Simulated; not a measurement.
# The crystal structure of Na₂OsO₄

Na₂OsO₄ (space group P6̄2m, No. 189), with a = 9.495 Å and c = 3.159 Å. The picture shows the structure after relaxing cell and atoms with r²SCAN.

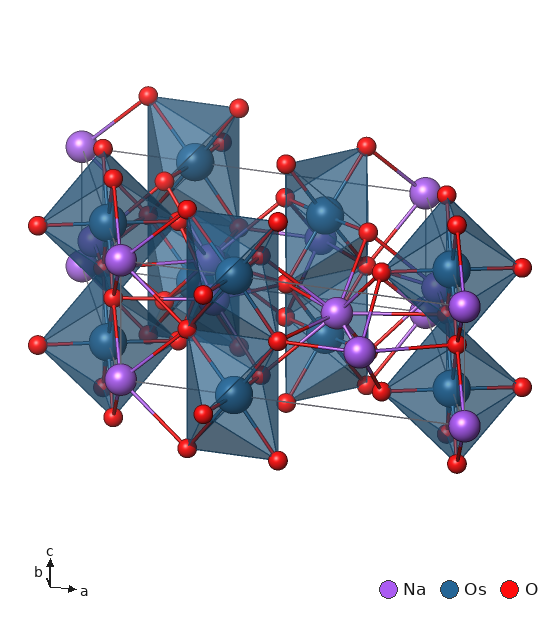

The Os atoms sit inside the shaded polyhedra. Thin lines mark the conventional cell. Atoms beyond the cell are drawn where they complete the neighbours of those inside.

Of the 6 Na atoms in the cell, 1 has six O neighbours, 2.42 Å away, at the corners of a trigonal prism. 2 have nine O neighbours, six at 2.49 Å and three at 2.77 Å, at the corners of a distorted tricapped trigonal prism. The other 3 have seven O neighbours, five at 2.26–2.38 Å and two at 2.54 Å. Each Os has six O neighbours, two at 1.78 Å and four at 1.99–2.04 Å, at the corners of a distorted octahedron. The OsO₆ octahedra share edges with one another. The bonds link all atoms into one three-dimensional net.

With 3 formula units in a cell of 246.6 Å³ the density is 6.06 g/cm³.

Cost of the run (cell relaxation, r2SCAN, Na2OsO4, 21 atoms, k-mesh 6×6×10, cutoff 500 eV): 11 s of wall time on 1 × NVIDIA GB200 (shared by up to 2 runs) with 32 threads of Arm Neoverse V2, shared host.
